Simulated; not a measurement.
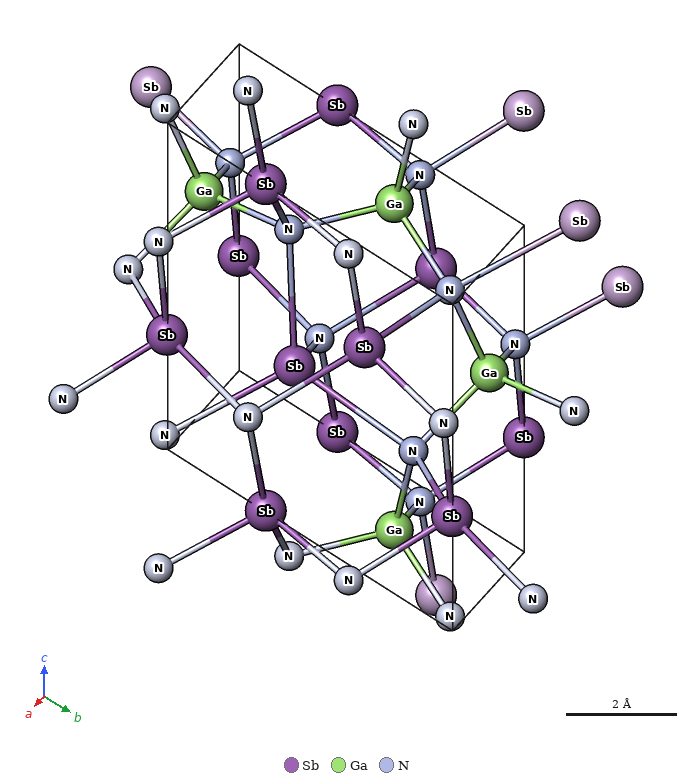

Figure 1. The structure (ball-and-stick view of the cell of the calculation, seen slightly off an axis; neighbours outside the cell are drawn fainter). An atom can appear more than once, as a periodic image. Near neighbours in the periodic cell (some may lie outside the picture): Sb has 4 N at 1.94 to 2.72 Å; Ga has 4 N at 1.98 to 2.02 Å; N has 4 Sb at 1.94 to 2.55 Å; N has 1 Ga at 2.02 Å and 3 Sb at 2.23 Å; N has 2 Ga at 1.98 Å and 2 Sb at 2.27 to 2.72 Å.

## Single-point calculation, with input and output: GaSb2N3

The run: single-point calculation of GaSb2N3 (P31m, 12 atoms in the cell). Method and program: DFT PBE, scalar-relativistic, plane waves, PAW, no spin polarisation.

The structure derives from a Materials Project entry. It belongs to a series of runs on one base structure; here: band edges sought over the zone.

**The input**
```yaml
crystal:
  lattice:
    - [0.0, 0.0, -5.573513349]
    - [-5.3366990997, -3.0811446618, 0.0]
    - [0.0, 6.1622893236, 0.0]
  atoms:
    - { symbol: Sb, position: [0.5542859855, 0.3333333333, 0.3333333333] }
    - { symbol: Ga, position: [0.4894983013, 0.6666666667, 0.0] }
    - { symbol: Ga, position: [0.4894983013, 0.0, 0.6666666667] }
    - { symbol: Sb, position: [-0.0433580125, 0.6796943634, 0.6796943634] }
    - { symbol: Sb, position: [-0.0433580125, -0.0130276967, 0.3333333333] }
    - { symbol: Sb, position: [-0.0433580125, 0.3333333333, -0.0130276967] }
    - { symbol: "N", position: [0.2056545526, 0.3333333333, 0.3333333333] }
    - { symbol: "N", position: [0.1265753756, 0.6666666667, 0.0] }
    - { symbol: "N", position: [0.1265753756, 0.0, 0.6666666667] }
    - { symbol: "N", position: [0.6293287152, 0.8975622817, 0.8975622817] }
    - { symbol: "N", position: [0.6293287152, -0.2308956151, 0.3333333333] }
    - { symbol: "N", position: [0.6293287152, 0.3333333333, -0.2308956151] }
basis:
  ecutwfc: 420
kpoints:
  mp_grid: { grid: [6, 6, 6] }
  band_path: { path: [VBM, CBM], npoints: 2 }
hamiltonian:
  xc: pbe
scf:
  occupations: { method: gaussian, width: 0.02 }
output:
  forces: true
  stress: true
  eigenvalues: true
checkpoint:
  read: start.run
  write: ck
  compress: false
  write_wavefunctions: false
  write_every: 100000
```

Run on 2 threads of Intel Xeon (Granite Rapids), 32 GiB of memory available, shared host.

Command:
```bash
dft run input.yaml --threads 2 --pin off --max-ram 5120MiB --backend cpu --events-out ev --progress --plain --runs-dir out
```

**What the program printed**
```
Engine: dft, x86_64-unknown-linux-gnu
Pseudopotentials: kind: paw
Pseudopotential: Sb, paw, valence charge 15, recommended cutoff 420 eV (normal), Sb.paw
Pseudopotential: Ga, paw, valence charge 13, recommended cutoff 420 eV (normal), Ga.paw
Pseudopotential: N, paw, valence charge 5, recommended cutoff 420 eV (normal), N.paw
Functional definition: PBE
  parameter kappa = 0.804
  parameter beta = 0.06672455060314922
  exchange = pbe_x(kappa = kappa, mu = beta*pi^2/3)
  correlation = pbe_c(beta = beta)
Crystal: 12 atoms, lattice volume = 183.292 Å³
Basis set: ecut = 420 eV, 3541 PW (Γ), exchange–correlation on 80×90×90 points (8 copies of the dense FFT grid, shifted against one another)
Bands: 70, of which v1, the nominal top of the filled ones, is band 58 counted from 1 (57 counted from 0)
Symmetry: 6 space group operations
Space group: P31m (ITA 157), of the structure as read, at distance tolerance 5.7e-5 Å
k-points: 34 of 216 (time reversal used)
Non-local potential: Sb, projectors of the file, l = 0: 2, l = 1: 2, l = 2: 2, l = 3: 2
Non-local potential: Ga, projectors of the file, l = 0: 2, l = 1: 2, l = 2: 3, l = 3: 1
Non-local potential: N, projectors of the file, l = 0: 2, l = 1: 2, l = 2: 1
PAW form: soft (Blöchl's): semilocal exchange-correlation on the pseudo side does not see the compensation charge
PAW one-centre angular grid: Sb, 590 points (default); XC on 64 Gauss nodes
PAW one-centre angular grid: Ga, 590 points (default); XC on 64 Gauss nodes
PAW one-centre angular grid: N, 110 points (default); XC on 64 Gauss nodes
Initial density: read from a saved state, or passed on in memory by an earlier SCF of this step, an earlier step, the calling program or the single point that the run made first
Stability of the state it starts from, as read at its close in the unpolarized treatment: not read negative (Ritz values of 1 − χ₀K, real part plus size of imaginary part, from 1.0 to 1.2, by its mixing steps under the symmetry group of the SCF that read it)
Initial wavefunctions: pseudopotential atomic-orbital guess
Functional: x = pbe(κ = 0.804, μ = 0.2195149727645171), c = pbe(β = 0.06672455060314922)
iter 1 solved again at ethr=2.94e-7 eV; its pass at ethr=3.10e-3 eV (dr2=3.40e-4 eV) is discarded
SCF iter   1: F=—  HF=-35802.601145 eV  |F-HF|=—  |Δ(HF+E_count)|=         —  Δρ=3.02e-6  dr2=1.43e-8  ethr=2.94e-7  ⟨swp⟩=3.0  Hψ=15129  notcnv=0
eigensolver tolerance schedule: the retry pair's looser diagonalisation over-reported the residual by 23792.99 of it (diagonalisation noise at an unbounded share of the residual, at the tolerance the schedule requests for it); recorded, not acted on — ethr = c·dr2/N_el stays at c = 1.0e-1
preconditioner: auto → Resta (q_TF=auto, 2.528 Å⁻¹)  ε∞=5.0  [insulator: Δε(μ)=0.484 eV  Ē_g=11.932 eV  σ=0.020 eV  W_gap=1.00  n_scr=46 (ndim 8)  ℏωp=23.9 eV  f_vac=0.007  D(μ)=0.00/eV (n_scr^D=0)  ε∞_Penn≈5.0]
SCF iter   2: F=—  HF=-35802.601175 eV  |F-HF|=—  |Δ(HF+E_count)|=   2.96e-5  Δρ=1.80e-6  dr2=4.99e-9  ethr=1.23e-11  ⟨swp⟩=7.8  Hψ=10668  notcnv=0
SCF iter   3: F=-35802.601175 eV  HF=-35802.601175 eV  |F-HF|=1.61e-9  |Δ(HF+E_count)|=  7.57e-10  Δρ=1.13e-6  dr2=1.99e-9  ethr=4.30e-12  ⟨swp⟩=2.0  Hψ=5757  notcnv=0
SCF 1 converged in 3 iterations: F = -35802.601175 eV  dr2 = 1.99e-9
  greatest PAW one-centre occupation: 0.996 electrons in one spin orbital (limit 2), on the Sb atom at site 0 (counted from 0), in its partial waves of l = 2
NSCF: frozen V_eff on 34 k-points
NSCF: frozen V_eff on 34 k-points
NSCF: frozen V_eff on 34 k-points
NSCF: frozen V_eff on 34 k-points
NSCF: frozen V_eff on 27 k-points
NSCF: frozen V_eff on 23 k-points
NSCF: frozen V_eff on 34 k-points
NSCF: frozen V_eff on 5 k-points
NSCF: frozen V_eff on 22 k-points
NSCF: frozen V_eff on 34 k-points
NSCF: frozen V_eff on 3 k-points
NSCF: frozen V_eff on 23 k-points
NSCF: frozen V_eff on 15 k-points
NSCF: frozen V_eff on 23 k-points
NSCF: frozen V_eff on 10 k-points
NSCF: frozen V_eff on 20 k-points
NSCF: frozen V_eff on 16 k-points
NSCF: frozen V_eff on 4 k-points
NSCF: frozen V_eff on 3 k-points
SCF converged after 3 iterations
Free energy (F): -35802.601175 eV
Harris-Foulkes:  -35802.601175 eV  (|F-HF|=1.61e-9)
Internal energy: -35802.601175 eV  (E = F + TS)
E sigma→0 (E₀):  -35802.601175 eV
Fermi energy:    11.029908 eV
--- Per-component energies (eV) ---
  E_band       = -588.022858
  E_kinetic    = 1825.683576
  E_local      = -10692.729552  (includes V_loc(G=0)·N_el)
  E_nonlocal   = 2583.060410
  E_hartree    = 4786.319591
  E_xc         = -1048.256153
  E_vxc        = -953.852854  (∫ρ·V_xc dr)
  E_paw        = -23046.847326  (= ΣΔE_a)
  E_vpaw       = -2922.823328  (= ΣTr[D̂ρ^β])
  E_aug_tail   = 0.000281  (compensation charges beyond the density's cutoff)
  E_ewald      = -10209.832003
  E_smearing   = -0.000000  (= −TS)
  E_closure    = 0.000000  (closes the sum)
  Σ components = -35802.601175   (vs F -35802.601175, Δ=0.00e0)
--- Forces (eV/Å), atoms counted from 1 ---
  atom   1  Sb     0.00000000    -0.00000000    -0.00599975
  atom   2  Ga    -0.00000000    -0.00000000     0.00315445
  atom   3  Ga     0.00000000     0.00000000     0.00315445
  atom   4  Sb     0.00443460    -0.00256032     0.00046283
  atom   5  Sb    -0.00443460    -0.00256032     0.00046283
  atom   6  Sb    -0.00000000     0.00512063     0.00046283
  atom   7  N      0.00000000     0.00000000    -0.00010478
  atom   8  N      0.00000000     0.00000000     0.00123634
  atom   9  N      0.00000000     0.00000000     0.00123634
  atom  10  N     -0.00215267     0.00124284    -0.00135638
  atom  11  N      0.00215267     0.00124284    -0.00135638
  atom  12  N     -0.00000000    -0.00248569    -0.00135638
  max |Σ_I F_I| component: 3.59e-6 eV/Å
--- Stress (GPa, compression-positive) ---
       -0.003091      -0.000000      -0.000000
        0.000000      -0.003091      -0.000000
       -0.000000      -0.000000       0.015232
  P = ⅓ Tr σ = 0.0030 GPa (0.030 kbar)
--- Band table (eV; the first three rows and the last of 34) ---
  k-point 0: bands = ["-18.8429", "-18.8424", "-18.8365", "-18.8365", "-18.8109", "-18.8109", "-18.8007", "-18.7957", "-18.7957", "-18.7701", "-18.7624", "-18.7624", "-18.7586", "-18.7560", "-18.7560", "-18.5385", "-18.5385", "-18.4492", "-18.3899", "-18.3899", "-5.9607", "-4.6080", "-4.4862", "-4.4862", "-4.4607", "-3.7235", "-3.7235", "-3.5947", "-3.5947", "-3.5857", "-3.5857", "-3.3400", "-3.1883", "-2.9927", "-2.0560", "-2.0560", "1.3549", "1.3549", "1.5001", "2.7986", "3.4638", "4.7986", "4.7986", "5.1375", "5.3821", "6.3003", "6.3003", "7.3782", "7.3782", "8.0602", "8.0602", "8.1926", "8.7868", "9.0464", "9.0464", "9.6071", "9.6071", "9.7871", "13.0263", "13.1211", "13.1211", "13.6798", "14.0732", "14.0732", "14.7734", "14.7734", "14.8132", "15.0939", "15.0939", "16.2259"]
  k-point 1: bands = ["-18.8473", "-18.8456", "-18.8346", "-18.8328", "-18.8123", "-18.8112", "-18.8027", "-18.7962", "-18.7911", "-18.7702", "-18.7637", "-18.7626", "-18.7592", "-18.7553", "-18.7529", "-18.5385", "-18.5385", "-18.4492", "-18.3900", "-18.3899", "-5.8812", "-4.7038", "-4.4954", "-4.4623", "-4.4450", "-3.7310", "-3.7219", "-3.6074", "-3.6026", "-3.5830", "-3.5764", "-3.3621", "-3.2467", "-2.9483", "-2.1197", "-2.0807", "1.2660", "1.4343", "1.6520", "2.7214", "3.6217", "4.7383", "5.0005", "5.1837", "5.3589", "6.4851", "6.5060", "7.0619", "7.4530", "7.5607", "7.8793", "8.1157", "8.7198", "9.0506", "9.3151", "9.6433", "9.9708", "10.0374", "12.4408", "12.8782", "13.2710", "13.5394", "13.6613", "14.1315", "14.5733", "14.7101", "14.7300", "15.1385", "15.1878", "16.3013"]
  k-point 2: bands = ["-18.8546", "-18.8498", "-18.8330", "-18.8272", "-18.8162", "-18.8102", "-18.8015", "-18.7961", "-18.7870", "-18.7702", "-18.7648", "-18.7629", "-18.7599", "-18.7537", "-18.7499", "-18.5386", "-18.5384", "-18.4493", "-18.3901", "-18.3900", "-5.6672", "-4.9237", "-4.5070", "-4.4447", "-4.4169", "-3.7417", "-3.7187", "-3.6239", "-3.6105", "-3.5863", "-3.5660", "-3.4777", "-3.3107", "-2.8129", "-2.2704", "-2.1275", "1.2080", "1.5656", "1.8743", "2.5811", "4.0913", "4.6475", "4.8348", "5.5960", "5.8386", "5.9615", "6.6145", "6.9375", "7.0247", "7.6539", "7.9157", "8.2629", "8.5125", "8.8754", "9.4606", "9.7695", "10.3226", "10.6261", "11.4698", "12.4342", "12.8853", "13.0904", "13.6462", "13.9872", "14.1653", "14.7059", "14.8785", "15.2289", "15.3745", "16.2535"]
  k-point 33: bands = ["-18.8570", "-18.8570", "-18.8332", "-18.8201", "-18.8201", "-18.8099", "-18.7945", "-18.7945", "-18.7895", "-18.7694", "-18.7636", "-18.7636", "-18.7608", "-18.7515", "-18.7515", "-18.5384", "-18.5384", "-18.4476", "-18.3910", "-18.3910", "-5.0923", "-5.0923", "-4.5296", "-4.4038", "-4.4038", "-3.7155", "-3.6397", "-3.6167", "-3.6167", "-3.5511", "-3.5386", "-3.5050", "-3.5050", "-3.0186", "-3.0186", "-2.1810", "0.3126", "2.2550", "2.2550", "2.7433", "4.3119", "4.3119", "6.2723", "6.2723", "6.5997", "6.8160", "6.8890", "6.8890", "7.6612", "7.6612", "7.7701", "7.7701", "7.8489", "7.9841", "8.2226", "9.4921", "9.4921", "9.7371", "11.9520", "11.9520", "12.9961", "13.7065", "13.7065", "14.4684", "14.7790", "14.7790", "15.2309", "15.2309", "15.3809", "16.4439"]
```

**Results in brief**

```csv
quantity,value
outcome,converged
space group (tolerance 0.01 Å),P31m (157)
electrons treated,116
free energy,−35802.6012 eV
Fermi energy,11.030 eV
gap on the k-point mesh,0.48 eV
gap on the band path,0.44 eV
pressure,0.00 GPa
largest force (length of the vector),0.006 eV/Å
wall time,49 s (CPU time 98 s)
peak memory,0.71 GiB
```
